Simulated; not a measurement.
# Single-point calculation, with input and output: Ta36HN18 (part 1 of 3)

Ta36HN18 (defect cell, 55 atoms in the cell), computed with DFT PBE, scalar-relativistic, plane waves, PAW, spin-polarised.

The structure derives from a Materials Project entry.

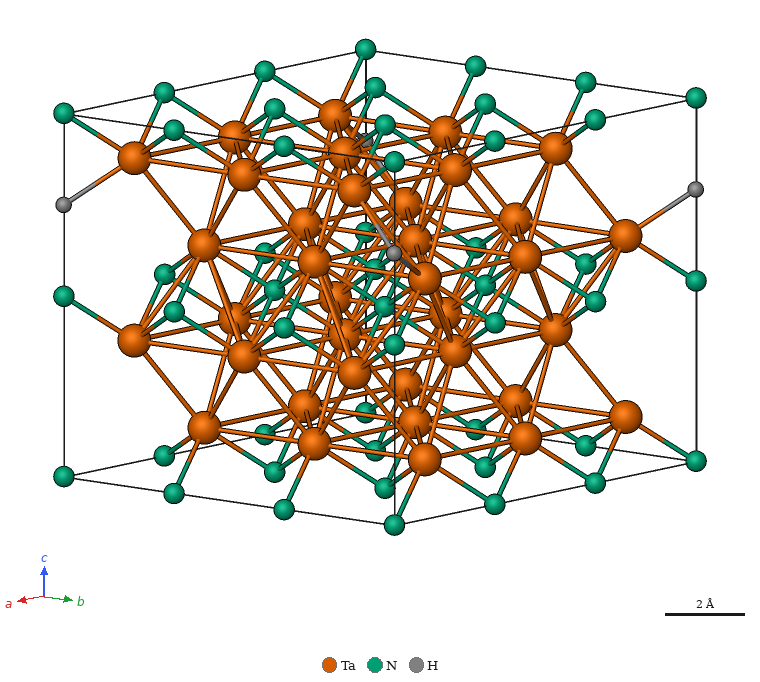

**Figure 1.** The structure as given in the input (ball-and-stick view of the cell of the calculation, seen at an oblique angle). An atom can appear more than once, as a periodic image. Near neighbours in the periodic cell (some may lie outside the picture): Ta has 3 N at 2.18 to 2.19 Å and 12 Ta at 2.97 to 3.12 Å; Ta has 1 H at 2.16 to 2.18 Å, 3 N at 2.18 to 2.20 Å and 12 Ta at 2.98 to 3.13 Å; N has 6 Ta at 2.18 to 2.20 Å; H has 6 Ta at 2.16 to 2.18 Å.

**Input**
```yaml
crystal:
  lattice:
    - [9.338585, 0.0, 0.0]
    - [-4.669292, 8.087451, 0.0]
    - [0.0, 0.0, 9.739682]
  atoms:
    - { symbol: Ta, position: [0.2239256321, 0.1111046582, 0.3717293885] }
    - { symbol: Ta, position: [0.224538275, 0.1113030581, 0.8734718259], spin: 0.2 }
    - { symbol: Ta, position: [0.2235095823, 0.4442877909, 0.3727251657] }
    - { symbol: Ta, position: [0.2235020327, 0.4439960902, 0.8713517548] }
    - { symbol: Ta, position: [0.2236403933, 0.7773073198, 0.372428132] }
    - { symbol: Ta, position: [0.2232754818, 0.7775676608, 0.8715382147] }
    - { symbol: Ta, position: [0.5568913601, 0.1108550964, 0.3722453052] }
    - { symbol: Ta, position: [0.5568696943, 0.1110771467, 0.8722675246] }
    - { symbol: Ta, position: [0.5569230529, 0.4440718941, 0.3723560868] }
    - { symbol: Ta, position: [0.5568688261, 0.4438941535, 0.8721522632] }
    - { symbol: Ta, position: [0.5565485318, 0.7773544637, 0.3730316988] }
    - { symbol: Ta, position: [0.5569321413, 0.7774833377, 0.8711731093] }
    - { symbol: Ta, position: [0.8898257953, 0.110914783, 0.3714574295] }
    - { symbol: Ta, position: [0.8895578517, 0.1113304314, 0.873632995] }
    - { symbol: Ta, position: [0.8901680348, 0.444091131, 0.3721260906] }
    - { symbol: Ta, position: [0.8898181787, 0.443932059, 0.872390683] }
    - { symbol: Ta, position: [0.8897350235, 0.7769408977, 0.3715214144] }
    - { symbol: Ta, position: [0.8895220626, 0.7763961543, 0.8736288259], spin: 0.2 }
    - { symbol: Ta, position: [0.1125341246, 0.2223993609, 0.128436953] }
    - { symbol: Ta, position: [0.1126907731, 0.222861045, 0.6263916442], spin: 0.2 }
    - { symbol: Ta, position: [0.1125013713, 0.5552872667, 0.1276349955] }
    - { symbol: Ta, position: [0.1126627478, 0.5553653331, 0.6278650532] }
    - { symbol: Ta, position: [0.1125551541, 0.8882591645, 0.1281994222] }
    - { symbol: Ta, position: [0.1128091094, 0.8879121836, 0.6265165491], spin: 0.2 }
    - { symbol: Ta, position: [0.4459827249, 0.222043044, 0.1275728817] }
    - { symbol: Ta, position: [0.4453775222, 0.2217111677, 0.6284283937] }
    - { symbol: Ta, position: [0.4458047238, 0.5553435531, 0.1278468532] }
    - { symbol: Ta, position: [0.4454643178, 0.5552747163, 0.6276399677] }
    - { symbol: Ta, position: [0.4457439539, 0.888512905, 0.1278025139] }
    - { symbol: Ta, position: [0.4454259287, 0.8881911648, 0.627671971] }
    - { symbol: Ta, position: [0.7788960718, 0.2219906432, 0.1269673671] }
    - { symbol: Ta, position: [0.7790484482, 0.2217985553, 0.6288177735] }
    - { symbol: Ta, position: [0.7789301802, 0.555025108, 0.1272428866] }
    - { symbol: Ta, position: [0.7790994676, 0.5552986821, 0.6286431791] }
    - { symbol: Ta, position: [0.7785816739, 0.8884174909, 0.1285829739] }
    - { symbol: Ta, position: [0.7778262362, 0.8879105877, 0.6263167262] }
    - { symbol: "N", position: [0.0012121036, -0.0002857284, 0.0018467418] }
    - { symbol: "N", position: [0.00118841, -0.0004394787, 0.4981371502] }
    - { symbol: "N", position: [0.0021248534, 0.3336006298, 7.71459e-05] }
    - { symbol: "N", position: [0.0004179823, 0.3328067385, 0.4999574855] }
    - { symbol: "N", position: [0.0018559586, 0.6664305684, 9.80025e-05] }
    - { symbol: "N", position: [0.0007042713, 0.6658006103, 0.4998937895] }
    - { symbol: "N", position: [0.3345928379, -0.0008045317, 0.0001330857] }
    - { symbol: "N", position: [0.3349980787, 0.0001283191, 0.4998370901] }
    - { symbol: "N", position: [0.3345524741, 0.3335144073, 0.0001149532] }
    - { symbol: "N", position: [0.3350570355, 0.3328674369, 0.4998929735] }
    - { symbol: "N", position: [0.3348820066, 0.6663488873, -0.0008656771] }
    - { symbol: "N", position: [0.3344256626, 0.6662857422, 0.5001806568] }
    - { symbol: "N", position: [0.6672254051, -0.0013094024, 2.49017e-05] }
    - { symbol: "N", position: [0.6682016784, 0.0006316068, 0.4999530782] }
    - { symbol: "N", position: [0.6677708221, 0.333000494, -0.0001923551] }
    - { symbol: "N", position: [0.6682402989, 0.3330279755, 0.5008591659] }
    - { symbol: "N", position: [0.6672806743, 0.6665224251, 2.64722e-05] }
    - { symbol: "N", position: [0.6681560675, 0.6656861636, 0.4999390166] }
    - { symbol: H, position: [0.0024198071, -0.0002467642, 0.7499400164], spin: 0.2 }
magnetization:
  spin_polarized: true
basis:
  ecutwfc: 420
  fft_grid_basis: typed
kpoints:
  mp_grid: { grid: [3, 3, 1] }
hamiltonian:
  xc: pbe
  pseudopotentials: { kind: paw }
scf:
  occupations: { method: gaussian, width: 0.05 }
output:
  forces: true
  stress: false
  eigenvalues: true
  bader: true
  write_density: true
  volumetric_format: npy
  populations: true
```

Hardware: 8 threads of Arm Neoverse V1, 24 GiB of memory available, shared host.

Launched with:
```bash
dft run input.yaml --threads 8 --pin off --max-ram 16384MiB --backend cpu --events-out ev --progress --plain --runs-dir out
```

**Output**
```
Engine: dft, aarch64-unknown-linux-gnu
Pseudopotentials: kind: paw
Pseudopotential: Ta, paw, valence charge 13, recommended cutoff 420 eV (normal), Ta.paw
Pseudopotential: N, paw, valence charge 5, recommended cutoff 420 eV (normal), N.paw
Pseudopotential: H, paw, valence charge 1, recommended cutoff 420 eV (normal), H.paw
Functional definition: PBE
  parameter kappa = 0.804
  parameter beta = 0.06672455060314922
  exchange = pbe_x(kappa = kappa, mu = beta*pi^2/3)
  correlation = pbe_c(beta = beta)
Crystal: 55 atoms, lattice volume = 735.593 Å³
Basis set: ecut = 420 eV, 14385 PW (Γ), exchange–correlation on 128×128×144 points (8 copies of the dense FFT grid, shifted against one another)
Bands: 336, of which v1, the nominal top of the filled ones, is band 280 counted from 1 (279 counted from 0)
Symmetry: 1 space group operations
Space group: P1 (ITA 1), of the structure as read, at distance tolerance 9.0e-5 Å
Magnetic group: BNS 1.1 (UNI 1), of the structure as read, at distance tolerance 9.0e-5 Å
k-points: 5 of 9 (time reversal used)
Non-local potential: Ta, projectors of the file, l = 0: 3, l = 1: 2, l = 2: 2, l = 3: 1
Non-local potential: N, projectors of the file, l = 0: 2, l = 1: 2, l = 2: 1
Non-local potential: H, projectors of the file, l = 0: 2, l = 1: 1
PAW form: soft (Blöchl's): semilocal exchange-correlation on the pseudo side does not see the compensation charge
PAW one-centre angular grid: Ta, 590 points (default); XC on 64 Gauss nodes
PAW one-centre angular grid: N, 110 points (default); XC on 64 Gauss nodes
PAW one-centre angular grid: H, 110 points (default); XC on 64 Gauss nodes
Initial density: superposition of atomic densities (chi_scale 0.1, normalization cell, long waves kept (reshape's long-wave potential 0.06 eV rms))
Starting moments: Σ|m| = 1 μB on 5 of 55 sites
Initial wavefunctions: pseudopotential atomic-orbital guess
Functional: x = pbe(κ = 0.804, μ = 0.2195149727645171), c = pbe(β = 0.06672455060314922)
SCF iter   1: F=—  HF=-364547.758794 eV  |F-HF|=—  |Δ(HF+E_count)|=         —  Δρ=2.85e-2 (↑2.85e-2 ↓2.85e-2)  dr2=6.42e1  dr2_m=3.12e-2  M=0.178 μB ∫|m|=0.239 μB  β_m=0.30  ethr=3.10e-3  ⟨swp⟩=5.0  Hψ=12455  notcnv=0  defer=106
Mixer restart at iter 1: flushing history
preconditioner: auto → Kerker (q_TF=auto, 2.606 Å⁻¹)  [metal: Δε(μ)=0.006 eV  Ē_g=7.601 eV  σ=0.050 eV  W_gap=0.06  n_scr=212 (ndim 8)  ℏωp=22.5 eV  f_vac=0.000  D(μ)=45.13/eV (n_scr^D=454)]
spin=Collinear: Kerker preconditioning applied to the charge; magnetization (m = ρ↑ − ρ↓) channel mixes plain (no charge-response kernel on spin).
SCF iter   2: F=—  HF=-364542.093254 eV  |F-HF|=—  |Δ(HF+E_count)|=    5.67e0  Δρ=2.13e-2 (↑2.13e-2 ↓2.13e-2)  dr2=3.84e1  dr2_m=1.79e-2  M=0.120 μB ∫|m|=0.186 μB  β_m=0.65  ethr=3.10e-3  ⟨swp⟩=2.0  Hψ=3958  notcnv=0  defer=443
SCF iter   3: F=—  HF=-364533.148596 eV  |F-HF|=—  |Δ(HF+E_count)|=    8.94e0  Δρ=5.03e-3 (↑4.97e-3 ↓5.03e-3)  dr2=2.47e0  dr2_m=4.87e-5  M=0.004 μB ∫|m|=0.029 μB  β_m=0.64  ethr=3.10e-3  ⟨swp⟩=3.0  Hψ=5387  notcnv=0  defer=476
SCF iter   4: F=—  HF=-364532.635920 eV  |F-HF|=—  |Δ(HF+E_count)|=   5.13e-1  Δρ=2.01e-3 (↑2.01e-3 ↓1.97e-3)  dr2=1.72e-1  dr2_m=1.43e-4  M=-0.008 μB ∫|m|=0.015 μB  β_m=0.82  ethr=4.42e-4  ⟨swp⟩=3.3  Hψ=4979  notcnv=0  defer=480
SCF iter   5: F=—  HF=-364532.595104 eV  |F-HF|=—  |Δ(HF+E_count)|=   4.08e-2  Δρ=5.00e-4 (↑4.89e-4 ↓5.00e-4)  dr2=1.16e-2  dr2_m=3.24e-6  M=-0.000 μB ∫|m|=0.004 μB  β_m=0.89  ethr=3.08e-5  ⟨swp⟩=2.2  Hψ=4608  notcnv=0  defer=480
SCF iter   6: F=—  HF=-364532.600320 eV  |F-HF|=—  |Δ(HF+E_count)|=   5.22e-3  Δρ=1.97e-4 (↑1.91e-4 ↓1.97e-4)  dr2=3.02e-3  dr2_m=2.64e-7  M=0.000 μB ∫|m|=0.002 μB  β_m=0.95  ethr=2.08e-6  ⟨swp⟩=2.0  Hψ=4628  notcnv=0  defer=480
SCF iter   7: F=—  HF=-364532.599866 eV  |F-HF|=—  |Δ(HF+E_count)|=   4.54e-4  Δρ=1.09e-4 (↑1.09e-4 ↓1.08e-4)  dr2=8.40e-4  dr2_m=1.17e-8  M=0.000 μB ∫|m|=0.001 μB  β_m=0.86  ethr=5.40e-7  ⟨swp⟩=2.0  Hψ=4720  notcnv=0  defer=480
SCF iter   8: F=—  HF=-364532.599952 eV  |F-HF|=—  |Δ(HF+E_count)|=   8.61e-5  Δρ=3.84e-5 (↑3.84e-5 ↓3.82e-5)  dr2=1.33e-4  dr2_m=1.32e-9  M=0.000 μB ∫|m|=0.000 μB  β_m=0.93  ethr=1.50e-7  ⟨swp⟩=2.0  Hψ=4688  notcnv=0  defer=480
SCF iter   9: F=—  HF=-364532.599976 eV  |F-HF|=—  |Δ(HF+E_count)|=   2.35e-5  Δρ=1.20e-5 (↑1.20e-5 ↓1.19e-5)  dr2=1.46e-5  dr2_m=2.46e-10  M=0.000 μB ∫|m|=0.000 μB  β_m=0.97  ethr=2.38e-8  ⟨swp⟩=2.0  Hψ=4530  notcnv=0  defer=480
SCF iter  10: F=—  HF=-364532.599965 eV  |F-HF|=—  |Δ(HF+E_count)|=   1.02e-5  Δρ=7.19e-6 (↑7.16e-6 ↓7.19e-6)  dr2=2.98e-6  dr2_m=3.38e-11  M=0.000 μB ∫|m|=0.000 μB  β_m=0.83  ethr=2.62e-9  ⟨swp⟩=2.0  Hψ=4680  notcnv=0  defer=480
SCF iter  11: F=—  HF=-364532.599965 eV  |F-HF|=—  |Δ(HF+E_count)|=   3.41e-7  Δρ=1.46e-6 (↑1.46e-6 ↓1.46e-6)  dr2=1.12e-7  dr2_m=1.96e-11  M=0.000 μB ∫|m|=0.000 μB  β_m=0.91  ethr=5.34e-10  ⟨swp⟩=2.0  Hψ=4710  notcnv=0  defer=480
SCF iter  12: F=-364532.599965 eV  HF=-364532.599965 eV  |F-HF|=3.42e-8  |Δ(HF+E_count)|=   7.97e-9  Δρ=6.99e-7 (↑6.99e-7 ↓6.84e-7)  dr2=3.79e-8  dr2_m=3.01e-12  M=0.000 μB ∫|m|=0.000 μB  ethr=1.79e-11  ⟨swp⟩=12.3  Hψ=14282  notcnv=0
SCF 1 converged in 12 iterations: F = -364532.599965 eV  dr2 = 3.79e-8
  greatest PAW one-centre occupation: 0.999 electrons in one spin orbital (limit 2), on the Ta atom at site 23 (counted from 0), in its partial waves of l = 0
```

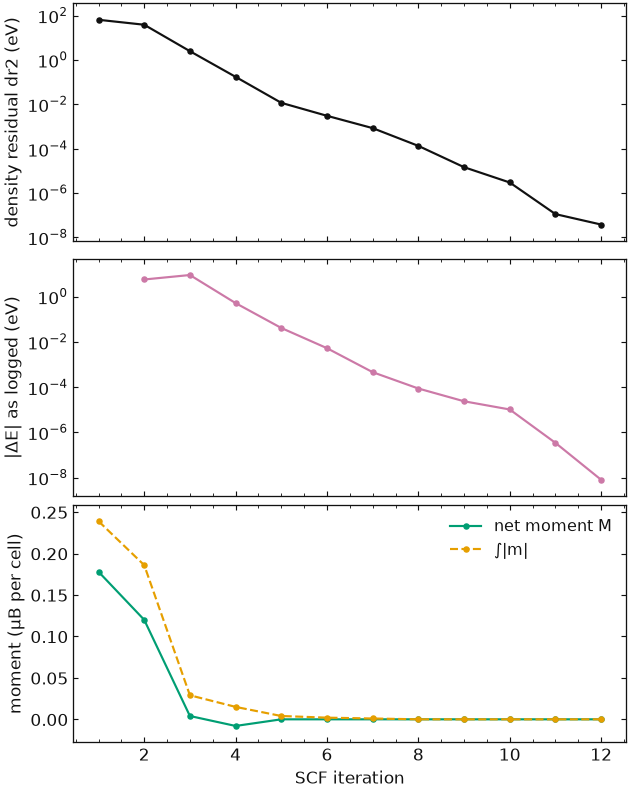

**Figure 2.** Convergence of the self-consistent field: density residual dr2, size of the energy change and magnetic moment against the SCF iteration. The residual falls at every step. The net moment goes from 0.2 to 0.0 μB per cell, and ∫|m| falls to zero.

```
WARN: the starting moments were not kept: the SCF closed with an absolute magnetisation of 1.2e-5 μB, where they sum to 1 μB in size (5 sites). That is at most 0.1 of that sum. Measured as dr2_m measures the in/out step, that magnetisation stands 1.1e-12 eV from none, at or under the dr2_threshold of 1.0e-7 eV: it is no larger than a step whose dr2_m would equal this threshold. The system may hold no moment; this SCF shows only that its start led to no more than that. To try another start: raise the starting moments (crystal.atoms[].spin, magnetization.per_species, magnetization.initial_magnetization, or on a non-collinear deck that types none of these the spinor_matrix: blocks that start its atoms; where the total moment is fixed, keep their sum and leave initial_magnetization as it is; typed ones take the place of any that the run laid by itself, positive ones on a crystal's lanthanoids without a Hubbard term where scf.initial_density.shell_occupations: [] is typed) or, if the notice of its spin-set hold's release reads "site moments contracting" or "site moments show no strong build", lengthen the hold (scf.mixing.spin_hold: { on: { confirm: 4 } }). Each may lead to a state that holds a moment. A second SCF, from the converged charge density, with the starting moments and any scf.initial_density.shell_occupations laid on it anew, would have followed, and was not run: the deck does not ask for one (magnetization.retry_lost_moments is false, the default). To let it run, set magnetization.retry_lost_moments: true and run the deck again, where that key's refused combinations let it; where memory then withholds it, that run's warning says so.
SCF converged after 12 iterations
Magnetization: 0.0000 μB (279.5000 up, 279.5000 down)
Absolute magnetization: 0.0000 μB (∫|ρ↑−ρ↓|, with the PAW one-centre terms)
Spin contamination: 0.0000 ħ² per cell (⟨S²⟩ above its minimum at these occupations)
Per-site moments (μB) at R_I (Å): [(1.0666532834191147e-7, 0.9000390060454511), (2.64150324460416e-7, 0.8918561112856394), (9.62283036340409e-9, 0.900390957791878), (1.6182450291188706e-7, 0.9016058511423701), (-4.065574931831248e-8, 0.9005463429347917), (2.1607858781791394e-7, 0.9013409362298673), (4.456648728121688e-8, 0.8996978130005023), (1.0261347437049538e-7, 0.9003796824171506), (8.46992188807708e-8, 0.8996314791764289), (3.4785126604110265e-9, 0.9002931600566693), (-5.8666875191226815e-8, 0.9000342186417148), (2.3745165150955327e-7, 0.90143314118587), (9.521707599625174e-8, 0.9005997021678904), (1.5409891532498078e-7, 0.8986581988861813), (1.4180440757915294e-7, 0.8999823730752593), (-4.642518350349829e-8, 0.9004385971378824), (1.2107603852857802e-7, 0.9001868990599227), (2.2086822511049744e-7, 0.8956523212260539), (2.3312186252298301e-7, 0.9003089907478183), (1.386785208813154e-7, 0.8946487556129017), (2.017937253358277e-8, 0.8997727986023609), (1.4018346589061462e-7, 0.9002698559502561), (1.394375665604983e-7, 0.9000817567860552), (1.4849527385329402e-7, 0.8919265424662653), (1.3004173161956066e-7, 0.9005240085097446), (2.1327501696432373e-7, 0.9014412316313486), (8.885769877734563e-8, 0.8997965939459783), (8.18328611863839e-8, 0.9005416142997177), (8.746614414471197e-8, 0.89971462020938), (3.8629220923389446e-8, 0.9002189179174563), (8.04868093145665e-8, 0.9000923539278588), (2.1275108444339558e-7, 0.9013526028317675), (-1.6561937843399083e-9, 0.9004179827434761), (2.625789177211795e-7, 0.901430309048786), (1.1244729043649337e-7, 0.9004901867865294), (5.398169351270534e-8, 0.8985757747467662), (-1.1312872483915829e-7, 0.9000817567860552), (-7.276991339854325e-8, 0.9000390060454511), (-6.833241827598619e-8, 0.8988523642255368), (-6.458471269043225e-8, 0.8986816369272681), (-5.568996616606664e-8, 0.8989844626820674), (-7.447879004025092e-8, 0.8988139687162859), (-9.138957789207649e-8, 0.8990402675334608), (-6.309978720336276e-8, 0.8991571236495696), (-9.139622483169952e-8, 0.8991354497007741), (-6.58322771613778e-8, 0.8992351088161826), (-1.0198478591063898e-7, 0.9016911464610783), (-3.6623040717857686e-8, 0.9000342186417148), (-8.537008886093317e-8, 0.898906160804928), (-5.210895310875237e-8, 0.8988800057099166), (-4.437271075556723e-8, 0.9000923539278588), (-1.1817068761281473e-7, 0.9016509734768207), (-6.545098299032085e-8, 0.8986634603683813), (-6.668843071799675e-8, 0.8985757747467662), (1.2893458074191967e-7, 0.8918561112856394)]
Free energy (F): -364532.599965 eV
Harris-Foulkes:  -364532.599965 eV  (|F-HF|=3.42e-8)
Internal energy: -364532.557712 eV  (E = F + TS)
E sigma→0 (E₀):  -364532.578838 eV
Entropy (-TS):   -0.042254 eV (-0.768 meV/atom)
Fermi energy:    19.570334 eV
--- Per-component energies (eV) ---
  E_band       = -3221.438737
  E_kinetic    = 15565.432935
  E_local      = -22364.005980  (includes V_loc(G=0)·N_el)
  E_nonlocal   = 1323.148503
  E_hartree    = 7714.230942
  E_xc         = -8974.151008
  E_vxc        = -8758.820497  (∫ρ·V_xc dr)
  E_paw        = -304569.923292  (= ΣΔE_a)
  E_vpaw       = -4415.664260  (= ΣTr[D̂ρ^β])
  E_aug_tail   = 0.006151  (compensation charges beyond the density's cutoff)
  E_ewald      = -53227.295963
  E_smearing   = -0.042254  (= −TS)
  E_closure    = 0.000000  (closes the sum)
  Σ components = -364532.599965   (vs F -364532.599965, Δ=0.00e0)
--- Forces (eV/Å), atoms counted from 1 ---
  atom   1  Ta     0.00053894    -0.01635642    -0.01028752
  atom   2  Ta    -0.00611165    -0.00036201    -0.00398009
  atom   3  Ta     0.00240855     0.00095496    -0.00139946
  atom   4  Ta    -0.00525019    -0.00460956     0.00538773
  atom   5  Ta    -0.01141245     0.00164490     0.02198895
  atom   6  Ta     0.01504156    -0.00383011    -0.00486423
  atom   7  Ta    -0.00261628     0.00558892    -0.00242764
  atom   8  Ta     0.00561525    -0.00258664    -0.00233900
  atom   9  Ta     0.00099905    -0.00346407    -0.00591298
  atom  10  Ta     0.00821780     0.00322183     0.00393435
  atom  11  Ta     0.00430818    -0.00298224    -0.02759706
  atom  12  Ta    -0.00336591     0.00270497     0.01018273
  atom  13  Ta     0.00178751     0.00597338     0.00345936
  atom  14  Ta     0.00807064     0.00069300     0.00123897
  atom  15  Ta    -0.00626534    -0.00204003    -0.00094890
  atom  16  Ta     0.00233155     0.00704246    -0.00729025
  atom  17  Ta     0.02011293     0.00370495     0.00211931
  atom  18  Ta     0.00933298    -0.00093311    -0.00831362
  atom  19  Ta     0.01225495    -0.00452673    -0.00046997
  atom  20  Ta     0.01589329     0.00050179     0.00476048
  atom  21  Ta     0.00587174     0.00041763     0.00582120
  atom  22  Ta     0.00173437    -0.00004477    -0.00693099
  atom  23  Ta    -0.00449750     0.01166967     0.01542566
  atom  24  Ta    -0.00166145     0.00901481     0.00491916
  atom  25  Ta    -0.00658162    -0.00237991    -0.02338257
  atom  26  Ta     0.00810938     0.00296755     0.00674105
  atom  27  Ta    -0.00707800    -0.00613789     0.00211258
  atom  28  Ta     0.00345547    -0.00091682     0.00404204
  atom  29  Ta    -0.00420342    -0.00673372    -0.00260745
  atom  30  Ta     0.00430040     0.00576809     0.00571590
  atom  31  Ta     0.00281592    -0.00169449     0.02902561
  atom  32  Ta     0.00091419     0.00080170    -0.01244976
  atom  33  Ta    -0.00331386     0.00016913     0.00290364
  atom  34  Ta     0.00117951     0.00367163    -0.00227875
  atom  35  Ta     0.00364096    -0.00661512    -0.00797355
  atom  36  Ta     0.00850684     0.00518647     0.00214529
  atom  37  N      0.00003225     0.00061617     0.00181500
  atom  38  N     -0.00408968     0.00206709    -0.00265244
  atom  39  N     -0.00441929    -0.00168888    -0.00668324
  atom  40  N      0.00153136     0.00274039    -0.00458274
  atom  41  N      0.00157011     0.00172650    -0.00482231
  atom  42  N     -0.00888601    -0.00295077    -0.00546182
  atom  43  N     -0.00237800    -0.00868668    -0.00002643
  atom  44  N     -0.00184250     0.00762183     0.00166333
  atom  45  N     -0.00696190     0.00208666     0.00287142
  atom  46  N      0.00062102    -0.00201443     0.00418536
  atom  47  N     -0.01941283     0.00234607    -0.00039902
```

The run behind this (55 atoms in its input) took 4.3 min of wall time on 8 threads of Arm Neoverse V1. The machine was shared with other jobs. The program was a development build.
